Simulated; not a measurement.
# How λ of Cs changes with the meshes

Cs (space group Im3̄m, No. 229), with a = 6.159 Å. Computed with PBE. λ is the coupling constant of electrons and phonons, and the mesh of the coupling is the one on which the scattering of electrons was summed.

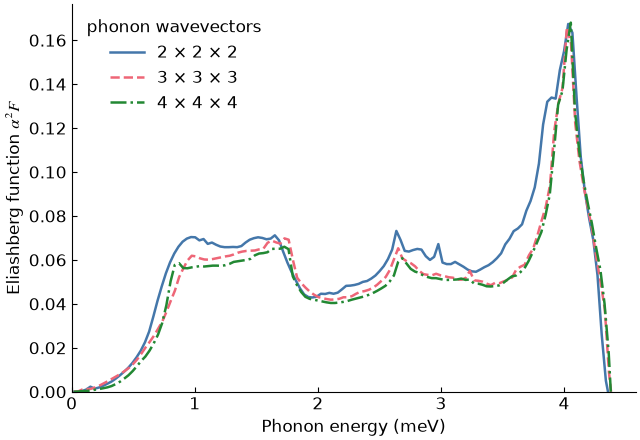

| phonon wavevectors | k-points | mesh of the coupling | λ | resistivity at 300 K (μΩ cm) |
| --- | --- | --- | --- | --- |
| 2 × 2 × 2 | 6 × 6 × 6 | 12 × 12 × 12 | 0.265 | 35.4 |
| 3 × 3 × 3 | 12 × 12 × 12 | 16 × 16 × 16 | 0.237 | 32.4 |
| 4 × 4 × 4 | 12 × 12 × 12 | 24 × 24 × 24 | 0.223 | 31.7 |

From the coarsest to the finest set of meshes λ goes from 0.265 to 0.223; the last step changes it by 6.1 %. The table tells which of the meshes change from run to run. How far the last value still is from that of endlessly fine meshes can't be read off these runs.

Run times and hardware (DFPT phonons and electron-phonon coupling, PBE, Cs, 1 atom, cutoff 420 eV), all on 1 × NVIDIA GB200 (shared by up to 2 runs) with 16 threads of Arm Neoverse V2, shared host:

| k-mesh | q-mesh | dense mesh | wall time |
| --- | --- | --- | --- |
| 6×6×6 | 2×2×2 | 12×12×12 | 10 s |
| 12×12×12 | 3×3×3 | 16×16×16 | 27 s |
| 12×12×12 | 4×4×4 | 24×24×24 | 62 s |
